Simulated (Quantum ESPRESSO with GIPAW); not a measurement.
# Reading a static ¹⁵N powder pattern: CH₉ClN₆

CH₉ClN₆ in the hexagonal space group P6₃/m. Shieldings were computed by the GIPAW method with PBEsol in Quantum ESPRESSO, after the atoms had been relaxed in the given cell. The plot shows what one of the N sites, N(1), would give in a powder that doesn't spin, from the shielding tensor alone; couplings to other nuclei are left out, and 1.5 ppm of broadening is added. No reference line is used, so all values count from the isotropic shift.

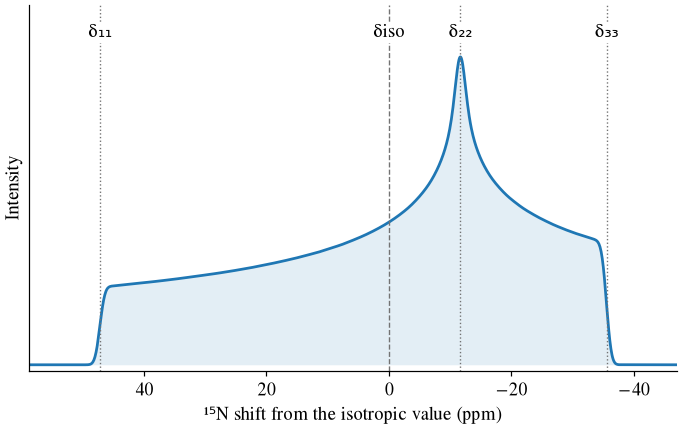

N(1) has one N and two H at 1.03 to 1.40 Å. The pattern begins at δ₁₁ = 47.2 ppm, peaks at δ₂₂ = −11.7 ppm and ends at δ₃₃ = −35.5 ppm: the shifts with the field along each of the tensor's own axes. The span is 82.7 ppm. Fast spinning at the magic angle would gather all this into one line at zero, the mean of the three. The run says nothing on whether this crystal structure is the stable one.

Measured cost of this study's runs, whether or not they are used above (PBEsol, H9CN6Cl, 34 atoms, k-mesh 3×3×3, cutoff 55 Ry), all on 4 MPI ranks of Arm Neoverse V1, shared host:

| program | run | wall time |
| --- | --- | --- |
| Quantum ESPRESSO | SCF | 87 s |
| Quantum ESPRESSO's gipaw.x | NMR shieldings | 14 min |

Each time is that of one step. Some steps read the files of earlier runs, which need not all be listed here.

[This study's Quantum ESPRESSO runs used a patched development version (8.0dev).]
